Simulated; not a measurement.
# FH₅O₂Si₂: a spread of methods and bases

Aim: run FH₅O₂Si₂ under a spread of inputs, and see what each costs and gives.

Method: the settings change from run to run; program: unnamed code, Gaussian basis.

## 1. The relaxed structure

The geometry comes from an earlier relaxation with PBE0-D4 in a triple-zeta def2 set; it is a stationary point, not always the lowest conformer.

10 atoms, charge 0, spin multiplicity 1.

Atoms are counted from 1 here; the program's logs count them from 0.

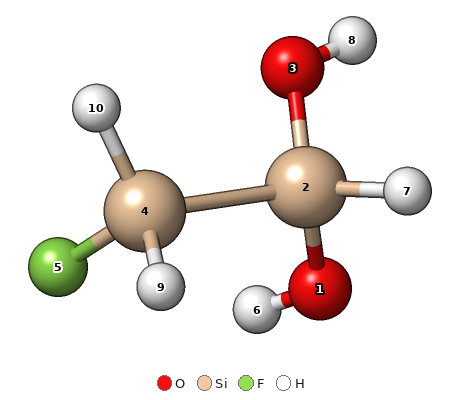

The geometry (oxygen red, silicon light orange, fluorine green, hydrogen white); atoms are numbered from 1 in the order of the file.

## 2. r2SCAN0/def2-TZVPP

Set apart from the defaults: multiplicity 3, D3(BJ) dispersion, relativity set to scalar.

in.yaml

```yaml
crystal:
  periodic: [false, false, false]
  atoms:
    - {symbol: O, position_ang: [-1.330537, -1.118511, 0.890692]}
    - {symbol: Si, position_ang: [0.199439, -0.632012, 0.529791]}
    - {symbol: O, position_ang: [0.947063, -1.584451, -0.583545]}
    - {symbol: Si, position_ang: [0.134246, 1.508908, -0.445241]}
    - {symbol: F, position_ang: [-1.222668, 1.573051, -1.316670]}
    - {symbol: H, position_ang: [-2.003273, -0.988358, 0.219205]}
    - {symbol: H, position_ang: [0.907754, -0.692729, 1.834102]}
    - {symbol: H, position_ang: [1.124905, -2.498008, -0.351225]}
    - {symbol: H, position_ang: [0.052912, 2.583708, 0.580058]}
    - {symbol: H, position_ang: [1.273158, 1.797402, -1.354165]}
basis:
  gaussian: {orbitals: def2-TZVPP}
magnetization: {spin_polarized: true, initial_magnetization: 2}
hamiltonian: {xc: {name: r2SCAN0}, dispersion: d3bj, pseudopotentials: {relativity: scalar}}
output: {forces: true}
```

Command:

```
$ dft run in.yaml --threads 4 --pin off --events-out ev --progress --plain --max-ram 10444MiB
```

The program printed:

```text
Warning: the engine holds no damping parameters fitted to this dispersion correction and functional, so the run takes those fitted to r2scan0 beside the three-body term, which d3bj leaves out (hamiltonian.dispersion, under Limitations)
Functional definition: r2SCAN0
  name "r2SCAN0"
  cite "Bursch, Neugebauer, Ehlert & Grimme, J. Chem. Phys. 156, 134105 (2022) doi:10.1063/5.0086040"
  cite "Furness, Kaplan, Ning, Perdew & Sun, J. Phys. Chem. Lett. 11, 8208 (2020) doi:10.1021/acs.jpclett.0c02405"
  cite "Furness, Kaplan, Ning, Perdew & Sun, J. Phys. Chem. Lett. 11, 9248 (2020) doi:10.1021/acs.jpclett.0c03077"
  parent r2scan
  parameter a = 0.25
  parameter k0 = 0.174
  parameter k1 = 0.065
  parameter a1 = 4.9479
  exchange = (1 - a)*r2scan_x(k0 = k0, k1 = k1, a1 = a1) + a*exact_x
  correlation = r2scan_c
1335 factors; their error is unknown
mean field evaluation 1: about -22670.9854 eV, gradient 5.2e1 eV
mean field evaluation 2: about -22647.2470 eV, gradient 8.9e1 eV
mean field evaluation 4: about -22679.1665 eV, gradient 5.8e0 eV
mean field evaluation 8: about -22679.2972 eV, gradient 3.0e-1 eV
mean field evaluation 16: about -22679.3515 eV, gradient 2.8e-3 eV
mean field -22679.35147819 eV, -833.4507942070 hartree, gradient 5.5e-5 eV, S^2 2.006688; 2 other end points of the search recorded, 0 dependent functions left out
the calculation of the forces begins
reference -22679.35149188 eV, -833.4507947101 hartree; 30, 28 occupied and 217, 219 virtual orbitals, 1335 factors
Total energy: -22679.41981629 eV, -833.4533055858 hartree
Relativity: scalar
Atom 0 at    -1.330537    -1.118511     0.890692 Å, force     0.438401     0.539292     0.014786 eV/Å
Atom 1 at     0.199439    -0.632012     0.529791 Å, force     0.225537    -1.785666    -0.011967 eV/Å
Atom 2 at     0.947063    -1.584451    -0.583545 Å, force    -0.225323     0.453363     0.455163 eV/Å
Atom 3 at     0.134246     1.508908    -0.445241 Å, force     0.387262     1.419189    -0.529718 eV/Å
Atom 4 at    -1.222668     1.573051    -1.316670 Å, force    -0.020599     0.235457    -0.010587 eV/Å
Atom 5 at    -2.003273    -0.988358     0.219205 Å, force     0.080239    -0.080251     0.019069 eV/Å
Atom 6 at     0.907754    -0.692729     1.834102 Å, force    -0.189276     0.139862    -0.050984 eV/Å
Atom 7 at     1.124905    -2.498008    -0.351225 Å, force    -0.059945     0.317166    -0.061495 eV/Å
Atom 8 at     0.052912     2.583708     0.580058 Å, force    -0.450553    -0.535568     0.199228 eV/Å
Atom 9 at     1.273158     1.797402    -1.354165 Å, force    -0.185741    -0.702844    -0.023495 eV/Å
Dipole moment:     0.062781    -0.406283     0.166874 e Å
```

Wall time 7.5 s (4 threads of Intel Xeon 6975P-C, shared host); peak memory 0.93 GiB.

Largest force 1.800 eV/Å, dipole 2.13 D, ⟨S²⟩ 2.007.

## 3. PBE-QIDH/x2c-TZVPPall

Options: multiplicity 3, density fitting with def2-universal-jkfit, a point charge of 1.00 e beside it, the search for lower states set to off.

in.yaml: that of step 2 with these lines changed.

```diff
@@ -14,5 +14,5 @@
 basis:
-  gaussian: {orbitals: def2-TZVPP}
+  gaussian: {orbitals: x2c-TZVPPall, fitting: {mean_field: def2-universal-jkfit}, point_charges: [{charge: 1.00, position_ang: [4.807, 0.347, 0.079]}]}
 magnetization: {spin_polarized: true, initial_magnetization: 2}
-hamiltonian: {xc: {name: r2SCAN0}, dispersion: d3bj, pseudopotentials: {relativity: scalar}}
-output: {forces: true}
+hamiltonian: {xc: {name: PBE-QIDH}}
+scf: {lower_state_search: off}
```

The command is unchanged.

The program printed:

```text
Functional definition: PBE-QIDH
  name "PBE-QIDH"
  cite "Brémond, Sancho-García, Pérez-Jiménez & Adamo, J. Chem. Phys. 141, 031101 (2014) doi:10.1063/1.4890314"
  cite "Perdew, Burke & Ernzerhof, Phys. Rev. Lett. 77, 3865 (1996) doi:10.1103/PhysRevLett.77.3865"
  parameter a = 3^(-1/3)
  parameter c = 1/3
  exchange = (1 - a)*pbe_x + a*exact_x
  correlation = (1 - c)*pbe_c + c*(mp2_os + mp2_ss)
these checks for a lower state are left out or cut short: stability, starts, cluster_reference, orbital_swaps, neighbouring_geometries, increment
577 factors; integrals over basis functions are off by at most 1.7e0 eV
mean field evaluation 1: about -22653.4796 eV, gradient 4.2e1 eV
mean field evaluation 2: about -22653.4791 eV, gradient 4.2e1 eV
mean field evaluation 4: about -22659.4690 eV, gradient 3.2e0 eV
mean field evaluation 8: about -22659.6025 eV, gradient 1.1e-1 eV
mean field evaluation 16: about -22659.6028 eV, gradient 2.5e-3 eV
mean field -22659.60283013 eV, -832.7250447769 hartree, gradient 3.2e-6 eV, S^2 2.007606; 0 other end points of the search recorded, 0 dependent functions left out
13 core orbitals not correlated: weight in the atoms' cores, before any rotation towards them, 1.000 or more for the frozen orbitals, at most 0.000 for the correlated occupied ones
reference -22659.60284491 eV, -832.7250453201 hartree; 17, 15 occupied and 217, 219 virtual orbitals, 577 factors
second order -29.65147719 eV of doubles, -0.00000000 eV of singles
Total energy: -22669.48667064 eV, -833.0882692162 hartree
Relativity: scalar
Checks for a lower state left out: stability, starts, cluster_reference, orbital_swaps, neighbouring_geometries, increment
```

Run time: 2.5 s. Hardware: 4 threads of Intel Xeon 6975P-C, shared host.

⟨S²⟩ 2.008.

## 4. PBE-QIDH/6-31G

This run has charge +1, multiplicity 2, atoms shaken by 0.15 Å, density fitting with cc-pVTZ-jkfit, the search for lower states set to light.

in.yaml

```yaml
crystal:
  periodic: [false, false, false]
  atoms:
    - {symbol: O, position_ang: [-1.430554, -1.130399, 0.692050]}
    - {symbol: Si, position_ang: [0.116895, -0.331889, 0.458265]}
    - {symbol: O, position_ang: [0.787519, -1.473711, -0.390280]}
    - {symbol: Si, position_ang: [-0.271168, 1.448450, -0.514935]}
    - {symbol: F, position_ang: [-1.375985, 1.638031, -1.274400]}
    - {symbol: H, position_ang: [-2.002567, -1.029592, 0.537341]}
    - {symbol: H, position_ang: [0.949999, -0.967460, 1.623926]}
    - {symbol: H, position_ang: [1.546660, -2.597755, -0.362403]}
    - {symbol: H, position_ang: [-0.058804, 2.761858, 0.518641]}
    - {symbol: H, position_ang: [1.414283, 1.743076, -1.513720]}
basis:
  gaussian: {orbitals: 6-31G, fitting: {mean_field: cc-pVTZ-jkfit}}
total_charge: 1
magnetization: {spin_polarized: true, initial_magnetization: 1}
hamiltonian: {xc: {name: PBE-QIDH}}
scf: {lower_state_search: light}
```

The command is unchanged.

The program printed:

```text
Functional definition: PBE-QIDH
  name "PBE-QIDH"
  cite "Brémond, Sancho-García, Pérez-Jiménez & Adamo, J. Chem. Phys. 141, 031101 (2014) doi:10.1063/1.4890314"
  cite "Perdew, Burke & Ernzerhof, Phys. Rev. Lett. 77, 3865 (1996) doi:10.1103/PhysRevLett.77.3865"
  parameter a = 3^(-1/3)
  parameter c = 1/3
  exchange = (1 - a)*pbe_x + a*exact_x
  correlation = (1 - c)*pbe_c + c*(mp2_os + mp2_ss)
629 factors; integrals over basis functions are off by at most 3.6e-3 eV
mean field evaluation 1: about -22570.8562 eV, gradient 6.4e1 eV
mean field evaluation 2: about -22570.8564 eV, gradient 6.4e1 eV
mean field evaluation 4: about -22585.4683 eV, gradient 1.8e1 eV
mean field evaluation 8: about -22587.4596 eV, gradient 8.0e-1 eV
mean field evaluation 16: about -22587.9760 eV, gradient 1.2e0 eV
mean field evaluation 32: about -22587.7278 eV, gradient 1.5e0 eV
mean field evaluation 64: about -22586.1588 eV, gradient 6.0e0 eV
mean field -22588.00652482 eV, -830.0939290866 hartree, gradient 2.7e-6 eV, S^2 0.770759; 6 other end points of the search recorded, 0 dependent functions left out
13 core orbitals not correlated: weight in the atoms' cores, before any rotation towards them, 1.000 or more for the frozen orbitals, at most 0.000 for the correlated occupied ones
reference -22588.00653645 eV, -830.0939295136 hartree; 16, 15 occupied and 34, 35 virtual orbitals, 629 factors
second order -14.14735703 eV of doubles, -0.00000000 eV of singles
Total energy: -22592.72232212 eV, -830.2672314407 hartree
```

It took 2.8 s on 4 threads of Intel Xeon 6975P-C, shared host.

⟨S²⟩ 0.771.

## 5. PBEsol/x2c-TZVPPall

This run has relativity set to none, high accuracy.

in.yaml

```yaml
crystal:
  periodic: [false, false, false]
  atoms:
    - {symbol: O, position_ang: [-1.330537, -1.118511, 0.890692]}
    - {symbol: Si, position_ang: [0.199439, -0.632012, 0.529791]}
    - {symbol: O, position_ang: [0.947063, -1.584451, -0.583545]}
    - {symbol: Si, position_ang: [0.134246, 1.508908, -0.445241]}
    - {symbol: F, position_ang: [-1.222668, 1.573051, -1.316670]}
    - {symbol: H, position_ang: [-2.003273, -0.988358, 0.219205]}
    - {symbol: H, position_ang: [0.907754, -0.692729, 1.834102]}
    - {symbol: H, position_ang: [1.124905, -2.498008, -0.351225]}
    - {symbol: H, position_ang: [0.052912, 2.583708, 0.580058]}
    - {symbol: H, position_ang: [1.273158, 1.797402, -1.354165]}
basis:
  gaussian: {orbitals: x2c-TZVPPall}
hamiltonian: {xc: {name: PBEsol}, pseudopotentials: {relativity: none}}
accuracy: high
```

The command is unchanged.

The program printed:

```text
Functional definition: PBEsol
  name "PBEsol"
  cite "Perdew et al., Phys. Rev. Lett. 100, 136406 (2008) doi:10.1103/PhysRevLett.100.136406"
  cite "Perdew, Burke & Ernzerhof, Phys. Rev. Lett. 77, 3865 (1996) doi:10.1103/PhysRevLett.77.3865"
  parent pbesol
  exchange = pbesol_x
  correlation = pbesol_c
4266 factors; integrals over basis functions are off by at most 1.6e-8 eV
mean field evaluation 1: about -22572.8083 eV, gradient 8.6e1 eV
mean field evaluation 2: about -22514.5484 eV, gradient 1.9e2 eV
mean field evaluation 4: about -22584.1959 eV, gradient 9.5e0 eV
mean field evaluation 8: about -22584.3731 eV, gradient 1.1e0 eV
mean field evaluation 16: about -22584.3755 eV, gradient 3.4e-4 eV
mean field -22584.37546344 eV, -829.9604900420 hartree, gradient 3.6e-8 eV, S^2 0.000000; 0 other end points of the search recorded, 0 dependent functions left out
reference -22584.37546768 eV, -829.9604901978 hartree; 29, 29 occupied and 218, 218 virtual orbitals, 4266 factors
WARN: the results are in doubt because the basis set is contracted for relativity, which is off
Total energy: -22584.37546768 eV, -829.9604901978 hartree
In doubt: the basis set is contracted for relativity, which is off
```

It took 6 s on 4 threads of Intel Xeon 6975P-C, shared host; peak memory 1.5 GiB.

## 6. revPBE0/aug-cc-pVDZ

This run has multiplicity 3, a point charge of 0.50 e beside it.

in.yaml: that of step 5 with these lines changed.

```diff
@@ -14,4 +14,4 @@
 basis:
-  gaussian: {orbitals: x2c-TZVPPall}
-hamiltonian: {xc: {name: PBEsol}, pseudopotentials: {relativity: none}}
-accuracy: high
+  gaussian: {orbitals: aug-cc-pVDZ, point_charges: [{charge: 0.50, position_ang: [5.536, 0.413, -0.440]}]}
+magnetization: {spin_polarized: true, initial_magnetization: 2}
+hamiltonian: {xc: {name: revPBE0}}
```

Same command.

The program printed:

```text
Functional definition: revPBE0
  name "revPBE0"
  cite "Zhang & Yang, Phys. Rev. Lett. 80, 890 (1998) doi:10.1103/PhysRevLett.80.890"
  cite "Adamo & Barone, J. Chem. Phys. 110, 6158 (1999) doi:10.1063/1.478522"
  cite "Perdew, Burke & Ernzerhof, Phys. Rev. Lett. 77, 3865 (1996) doi:10.1103/PhysRevLett.77.3865"
  parameter a = 0.25
  parameter kappa = 1.245
  parameter beta = 0.06672455060314922
  exchange = (1 - a)*pbe_x(kappa = kappa, mu = beta*pi^2/3) + a*exact_x
  correlation = pbe_c(beta = beta)
1560 factors; their error is unknown
mean field evaluation 1: about -22631.3459 eV, gradient 5.2e1 eV
mean field evaluation 2: about -22601.1967 eV, gradient 9.7e1 eV
mean field evaluation 4: about -22640.2952 eV, gradient 7.2e0 eV
mean field evaluation 8: about -22640.4856 eV, gradient 1.8e-1 eV
mean field evaluation 16: about -22640.6114 eV, gradient 2.0e-3 eV
mean field -22640.61141194 eV, -832.0271230313 hartree, gradient 4.3e-5 eV, S^2 2.004004; 2 other end points of the search recorded, 0 dependent functions left out
reference -22640.61150779 eV, -832.0271265537 hartree; 30, 28 occupied and 138, 140 virtual orbitals, 1560 factors
Total energy: -22640.61150779 eV, -832.0271265537 hartree
```

Wall time 3.6 s (4 threads of Intel Xeon 6975P-C, shared host); peak memory 0.66 GiB.

⟨S²⟩ 2.004.

(Continued in part 2 of 2.)
